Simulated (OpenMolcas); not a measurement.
# Multiconfigurational calculation, with input and output: Fe

- system: Fe.
- method: state-averaged CASSCF, active space 8 electrons in the shell 3d, basis ANO-R3, X2C scalar Hamiltonian, spin-orbit coupling by RASSI with atomic mean-field integrals (OpenMolcas)

Log (extracts):
```
--- SEWARD ---
Basis set label: FE.ANO-R...7S5P5D3F2G1H.

      Electronic valence basis set:
      ------------------
      Associated Effective Charge  26.000000 au
      Associated Actual Charge     26.000000 au
      Nuclear Model: Finite nucleus - Gaussian distribution
        Gaussian exponent, Xi/bohr**(-2):  2.95784E+08

      Shell  nPrim  nBasis  Cartesian Spherical Contaminant
         s      20       7        X
         p      12       5        X
         d       9       5                 X
         f       5       3                 X
         g       4       2                 X
         h       3       1                 X
                  Relativistic X2C integrals
                  Atomic mean-field integrals
--- RASSCF ---
Wave function specifications:
      -----------------------------

      Number of closed shell electrons          18
      Number of electrons in active shells       8
      Max number of holes in RAS1 space          0
      Max nr of electrons in RAS3 space          0
      Number of inactive orbitals                9
      Number of active orbitals                  5
      Number of secondary orbitals              83
      Spin quantum number                      1.0
      State symmetry                             1
Orbital specifications:
      -----------------------

      Symmetry species                           1   2
                                                ag  au
      Frozen orbitals                            0   0
      Inactive orbitals                          3   6
      Active orbitals                            5   0
      RAS1 orbitals                              0   0
      RAS2 orbitals                              5   0
      RAS3 orbitals                              0   0
      Secondary orbitals                        42  41
      Deleted orbitals                           0   0
      Number of basis functions                 50  47
      Number of CSFs                            10
      Number of root(s) required                10
      Iter CI   SX   CI       RASSCF       Energy    max ROT     max BLB   max BLB  Level Ln srch  Step   QN
          iter iter root      energy       change     param      element    value   shift minimum  type update
 Nr of preliminary CI iterations:   1
      Total energies have been shifted. Add                -1000.00 au
        1   1    2    0  -271.05260361    0.00E+00   2.15E-08    1  10 2  2.37E-07   0.00   0.00    SX    NO
        2   1    2    0  -271.05260361   -2.27E-12  -2.93E-08    5  12 2  1.57E-07   0.00   0.00    SX    NO
        3   1    2    0  -271.05260361    4.55E-13   2.68E-08    5   9 2  1.31E-07   0.00   0.00    SX    NO
        4   1    2    0  -271.05260361   -2.27E-13   3.09E-08    5  12 2  1.24E-07   0.00   0.00    SX    NO
      Convergence after  4 iterations
        5   1    2    0  -271.05260361    4.55E-13   3.09E-08    5   9 2  1.11E-07   0.00   0.00    SX    NO
      Natural orbitals and occupation numbers for root  1
      sym 1:   1.940159   1.059841   1.059841   2.000000   1.940159
      Natural orbitals and occupation numbers for root  2
      sym 1:   1.399122   2.000000   1.600878   1.399122   1.600878
      Natural orbitals and occupation numbers for root  3
      sym 1:   1.905861   1.094139   2.000000   1.905861   1.094139
::    RASSCF root number  1 Total energy:  -1271.07135914
::    RASSCF root number  2 Total energy:  -1271.07135914
::    RASSCF root number  3 Total energy:  -1271.07135914
::    RASSCF root number  4 Total energy:  -1271.07135914
::    RASSCF root number  5 Total energy:  -1271.07135914
::    RASSCF root number  6 Total energy:  -1271.07135914
::    RASSCF root number  7 Total energy:  -1271.07135914
::    RASSCF root number  8 Total energy:  -1271.00884073
::    RASSCF root number  9 Total energy:  -1271.00884073
::    RASSCF root number 10 Total energy:  -1271.00884073
--- RASSCF ---
Wave function specifications:
      -----------------------------

      Number of closed shell electrons          18
      Number of electrons in active shells       8
      Max number of holes in RAS1 space          0
      Max nr of electrons in RAS3 space          0
      Number of inactive orbitals                9
      Number of active orbitals                  5
      Number of secondary orbitals              83
      Spin quantum number                      0.0
      State symmetry                             1
Orbital specifications:
      -----------------------

      Symmetry species                           1   2
                                                ag  au
      Frozen orbitals                            0   0
      Inactive orbitals                          3   6
      Active orbitals                            5   0
      RAS1 orbitals                              0   0
      RAS2 orbitals                              5   0
      RAS3 orbitals                              0   0
      Secondary orbitals                        42  41
      Deleted orbitals                           0   0
      Number of basis functions                 50  47
      Number of CSFs                            15
      Number of root(s) required                15
      Iter CI   SX   CI       RASSCF       Energy    max ROT     max BLB   max BLB  Level Ln srch  Step   QN
          iter iter root      energy       change     param      element    value   shift minimum  type update
 Nr of preliminary CI iterations:   1
        1   1    0    0 -1270.99335639    0.00E+00   0.00E+00    8  17 1 -8.61E-03*  0.00   0.00    SX    NO
      Natural orbitals and occupation numbers for root  1
      sym 1:   1.428571   1.428571   1.969048   1.474893   1.698917
      Natural orbitals and occupation numbers for root  2
      sym 1:   1.984378   1.659938   1.428571   1.428571   1.498541
      Natural orbitals and occupation numbers for root  3
      sym 1:   1.466726   1.714534   1.961597   1.428571   1.428571
::    RASSCF root number  1 Total energy:  -1271.02057580
::    RASSCF root number  2 Total energy:  -1271.02057580
::    RASSCF root number  3 Total energy:  -1271.02057580
::    RASSCF root number  4 Total energy:  -1271.02057580
::    RASSCF root number  5 Total energy:  -1271.02057580
::    RASSCF root number  6 Total energy:  -1270.99140054
::    RASSCF root number  7 Total energy:  -1270.99140054
::    RASSCF root number  8 Total energy:  -1270.99140054
::    RASSCF root number  9 Total energy:  -1270.99140054
::    RASSCF root number 10 Total energy:  -1270.99140054
::    RASSCF root number 11 Total energy:  -1270.99140054
::    RASSCF root number 12 Total energy:  -1270.99140054
::    RASSCF root number 13 Total energy:  -1270.99140054
::    RASSCF root number 14 Total energy:  -1270.99140054
::    RASSCF root number 15 Total energy:  -1270.87486194
--- RASSI ---
SPIN-FREE ENERGIES:
  (Shifted by EMIN (a.u.) =      -1271.0713591375)

 SF State       Relative EMIN(au)   Rel lowest level(eV)    D:o, cm**(-1)      L_eff

     1             0.0000000000        0.0000000000              0.0000         3.0
     2             0.0000000000        0.0000000000              0.0000         3.0
     3             0.0000000000        0.0000000000              0.0000         3.0
     4             0.0000000000        0.0000000000              0.0000         3.0
     5             0.0000000000        0.0000000000              0.0000         3.0
     6             0.0000000000        0.0000000000              0.0000         3.0
     7             0.0000000000        0.0000000000              0.0000         3.0
    11             0.0507833359        1.3818849682          11145.6539         2.0
    12             0.0507833359        1.3818849682          11145.6539         2.0
    13             0.0507833359        1.3818849682          11145.6539         2.0
    14             0.0507833359        1.3818849682          11145.6539         2.0
    15             0.0507833359        1.3818849682          11145.6539         2.0
    10             0.0625184111        1.7012126324          13721.2052         1.0
     8             0.0625184111        1.7012126324          13721.2052         1.0
     9             0.0625184111        1.7012126324          13721.2052         1.0
    16             0.0799585944        2.1757841966          17548.8830         4.0
    17             0.0799585944        2.1757841966          17548.8830         4.0
    18             0.0799585944        2.1757841966          17548.8830         4.0
    19             0.0799585944        2.1757841966          17548.8830         4.0
    20             0.0799585944        2.1757841966          17548.8830         4.0
    21             0.0799585944        2.1757841966          17548.8830         4.0
    22             0.0799585944        2.1757841966          17548.8830         4.0
    23             0.0799585944        2.1757841966          17548.8830         4.0
    24             0.0799585944        2.1757841966          17548.8830         4.0
     Dipole printing threshold changed to   1.00000000E+00
Eigenvalues of complex Hamiltonian:
   -----------------------------------
  (Shifted by EMIN (a.u.) =      -1271.0713591375)

 SO State       Relative EMIN(au)   Rel lowest level(eV)    D:o, cm**(-1)     J-value

     1            -0.0022273459        0.0000000000              0.0000         2.8
     2            -0.0022273459        0.0000000000              0.0000         3.3
     3            -0.0022273459        0.0000000000              0.0000         3.3
     4            -0.0022273459        0.0000000000              0.0000         3.5
     5            -0.0022273459        0.0000000000              0.0000         3.7
     6            -0.0022273459        0.0000000000              0.0000         2.0
     7            -0.0022273459        0.0000000000              0.0000         3.3
     8            -0.0022273459        0.0000000000              0.0000         3.3
     9            -0.0022273459        0.0000000000              0.0000         3.1
    10             0.0007337150        0.0805745726            649.8778         2.6
    11             0.0007337150        0.0805745726            649.8778         2.1
    12             0.0007337150        0.0805745726            649.8778         2.3
    13             0.0007337150        0.0805745726            649.8778         2.4
    14             0.0007337150        0.0805745726            649.8778         2.7
    15             0.0007337150        0.0805745726            649.8778         1.8
    16             0.0007337150        0.0805745726            649.8778         2.6
    17             0.0028269219        0.1375336354           1109.2836         1.6
    18             0.0028269219        0.1375336354           1109.2836         1.3
    19             0.0028269219        0.1375336354           1109.2836         1.6
    20             0.0028269219        0.1375336354           1109.2836         1.6
    21             0.0028269219        0.1375336354           1109.2836         1.6
    22             0.0504915828        1.4345551311          11570.4674         1.2
    23             0.0504915828        1.4345551311          11570.4674         1.8
    24             0.0504915828        1.4345551311          11570.4674         1.4
    25             0.0504915828        1.4345551311          11570.4674         1.8
    26             0.0504915828        1.4345551311          11570.4674         1.5
    27             0.0621843873        1.7527325519          14136.7414         1.1
    28             0.0621843873        1.7527325519          14136.7414         1.8
    29             0.0621843873        1.7527325519          14136.7414         1.1
    30             0.0621843873        1.7527325519          14136.7414         2.0
    31             0.0621843873        1.7527325519          14136.7414         1.8
    32             0.0632521261        1.7817872050          14371.0830         1.0
    33             0.0632521261        1.7817872050          14371.0830         0.6
    34             0.0632521261        1.7817872050          14371.0830         0.6
    35             0.0639858411        1.8017526070          14532.1148         0.0
    36             0.0799847954        2.2371063317          18043.4794         2.4
    37             0.0799847954        2.2371063317          18043.4794         3.6
    38             0.0799847954        2.2371063317          18043.4794         3.7
    39             0.0799847954        2.2371063317          18043.4794         3.2
    40             0.0799847954        2.2371063317          18043.4794         3.4
    41             0.0799847954        2.2371063317          18043.4794         3.4
Weights of the five most important spin-orbit-free states for each spin-orbit state.

 SO State  Total energy (au)           Spin-free states, spin, and weights
 -------------------------------------------------------------------------------------------------------
    1        -0.002227       7 1.0  0.4309    1 1.0  0.1403    4 1.0  0.1179    6 1.0  0.1133    5 1.0  0.0959
    2        -0.002227       1 1.0  0.2852    5 1.0  0.1855    3 1.0  0.1595    6 1.0  0.1271    7 1.0  0.1132
    3        -0.002227       3 1.0  0.3735    2 1.0  0.2370    5 1.0  0.1696    1 1.0  0.1221    6 1.0  0.0514
    4        -0.002227       6 1.0  0.3277    7 1.0  0.1965    1 1.0  0.1677    2 1.0  0.1066    3 1.0  0.0923
    5        -0.002227       2 1.0  0.2909    4 1.0  0.2393    1 1.0  0.1548    3 1.0  0.1516    5 1.0  0.0896
    6        -0.002227       7 1.0  0.3737    5 1.0  0.2334    6 1.0  0.0990    1 1.0  0.0950    3 1.0  0.0783
    7        -0.002227       6 1.0  0.3644    4 1.0  0.2538    3 1.0  0.1192    5 1.0  0.0943    1 1.0  0.0734
    8        -0.002227       4 1.0  0.2975    5 1.0  0.2341    2 1.0  0.1889    1 1.0  0.1251    7 1.0  0.0714
    9        -0.002227       3 1.0  0.2140    2 1.0  0.2002    4 1.0  0.1796    6 1.0  0.1494    5 1.0  0.1233
   10         0.000734       6 1.0  0.2696    1 1.0  0.2173    2 1.0  0.1629    4 1.0  0.1616    3 1.0  0.0819
   11         0.000734       3 1.0  0.2297    5 1.0  0.2240    2 1.0  0.2234    7 1.0  0.1440    1 1.0  0.1005
   12         0.000734       4 1.0  0.4231    6 1.0  0.2277    5 1.0  0.1617    1 1.0  0.0574    3 1.0  0.0554
```

Spin-orbit levels, grouped by J and assigned:

| Configuration | Level | E (eV) | LS purity (%) | Landé g |
| --- | --- | --- | --- | --- |
| 3d⁸ | ³F₄ | 0 | 100 | 1.250 |
| 3d⁸ | ³F₃ | 0.08057 | 100 | 1.084 |
| 3d⁸ | ³F₂ | 0.1375 | 100 | 0.667 |
| 3d⁸ | ¹D₂ | 1.435 | 96 | 1.016 |
| 3d⁸ | ³P₂ | 1.753 | 97 | 1.484 |
| 3d⁸ | ³P₁ | 1.782 | 100 | 1.501 |
| 3d⁸ | ³P₀ | 1.802 | 100 | – |
| 3d⁸ | ¹G₄ | 2.237 | 100 | 1.000 |

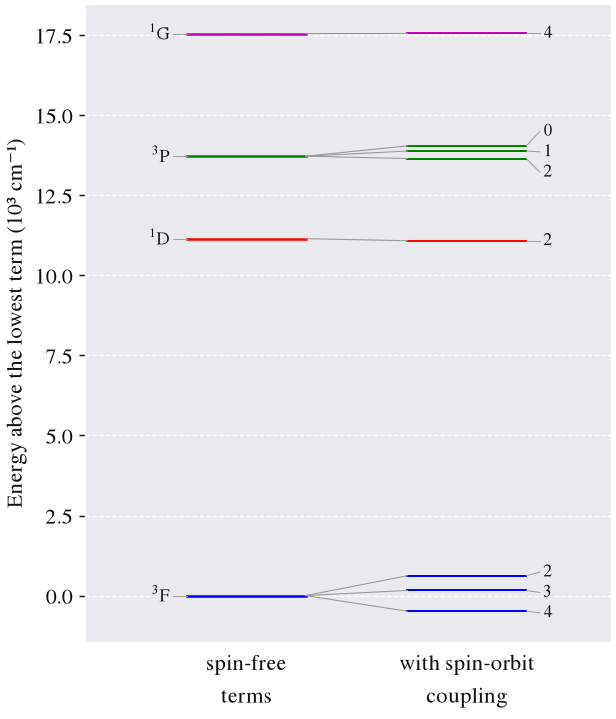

Fig. 1: Terms of the Fe atom without and with spin-orbit coupling; numbers at the right are J. ³F (at 0) splits over 1,110 cm⁻¹ into J = 4, 3, 2 from the bottom up (inverted); ¹D (at 11,100 cm⁻¹) gives the one level J = 2; ³P (at 13,700 cm⁻¹) splits over 395 cm⁻¹ into J = 2, 1, 0 from the bottom up (inverted); ¹G (at 17,500 cm⁻¹) gives the one level J = 4. The ground level lies 489 cm⁻¹ below the lowest term.

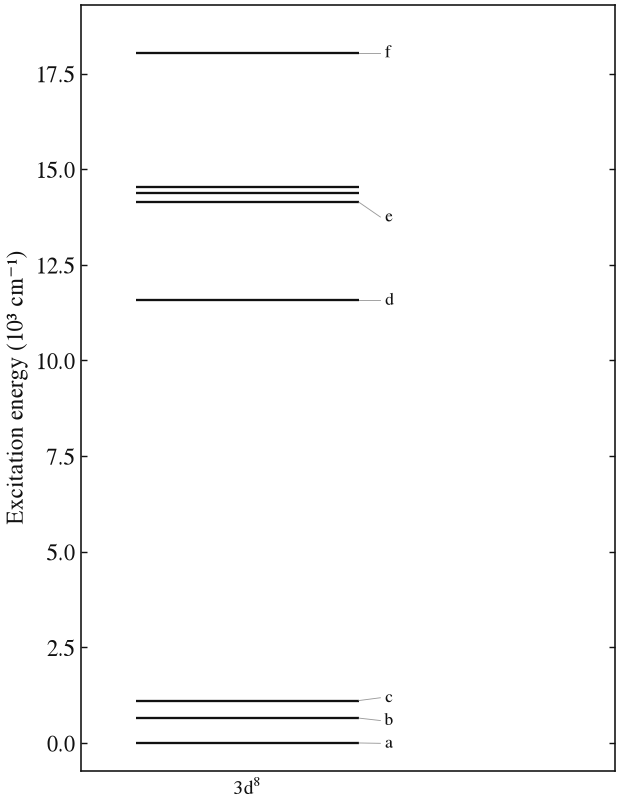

Fig. 2: The lowest computed levels of neutral iron, 6 of them lettered. a: 3d⁸ ³F₄ at 0; b: 3d⁸ ³F₃ at 650 cm⁻¹; c: 3d⁸ ³F₂ at 1,110 cm⁻¹; d: 3d⁸ ¹D₂ at 11,600 cm⁻¹; e: 3d⁸ ³P₂ at 14,100 cm⁻¹; f: 3d⁸ ¹G₄ at 18,000 cm⁻¹.

Input file:
```
&GATEWAY
Coord
1

Fe 0.0 0.0 0.0
Basis=ANO-R3
Group=XYZ
NoMove
AngMom=0.0 0.0 0.0
AMFI
&SEWARD
&RASSCF
FileOrb=start.orb
Symmetry=1
Spin=3
nActEl=8 0 0
Inactive=3 6
Ras2=5 0
CIRoot=10 10 1
SDav=10
CIMx=300
Iter=120 100
PrWF=0.3
OrbListing=Nothing
MaxOrb=0
Atom
>>> COPY $Project.JobIph JOB001
&RASSCF
FileOrb=start.orb
Symmetry=1
Spin=1
nActEl=8 0 0
Inactive=3 6
Ras2=5 0
CIRoot=15 15 1
SDav=15
CIMx=300
Iter=120 100
PrWF=0.3
OrbListing=Nothing
MaxOrb=0
Atom
CIOnly
>>> COPY $Project.JobIph JOB002
&RASSI
NrOfJobIphs=2 10 14
1 2 3 4 5 6 7 8 9 10
1 2 3 4 5 6 7 8 9 10 11 12 13 14
IphNames
JOB001
JOB002
EJob
SpinOrbit
DIPRint=1.0
SOCoupling=1000.0
Subsets=2
MEES
Property=10
'ANGMOM' 1 'ANGMOM' 2 'ANGMOM' 3 'MLTPL  1' 1 'MLTPL  1' 2 'MLTPL  1' 3
'AMFI' 1 'AMFI' 2 'AMFI' 3 'MLTPL  2' 6
SOProperty=3
'ANGMOM' 1 'ANGMOM' 2 'ANGMOM' 3
```

The file start.orb holds starting orbitals from an earlier step. A driver script formed the levels outside the program, from RASSI's spin-orbit matrix and the active-space energies, averaged over the components of each term or state.

Command:
```bash
OMP_NUM_THREADS=1 MOLCAS_MEM=2252 MOLCAS_PROJECT=a pymolcas a.inp > a.log  # once for each step of the input, in one work folder
```

Results in brief:

```
                                 quantity                      value
                                  outcome                  converged
                             lowest level                    3d⁸ ³F₄
                      first excited level          3d⁸ ³F₃, 650 cm⁻¹
      energy of the lowest spin-free term        −1271.07136 hartree
    energy of the lowest spin-orbit level        −1271.07359 hartree
largest spread among components of a term                   0.0 cm⁻¹
                                 hardware  1 CPU thread, shared host
                                wall time                       10 s
```

Notes:

Without dynamic correlation the splittings between terms come out too large, often by 20 to 50 %. To bear in mind: listed ground configuration lies outside the active space; spin-free states above about 43,000 cm⁻¹ are left out of the spin-orbit step; only configurations of the active space are included.
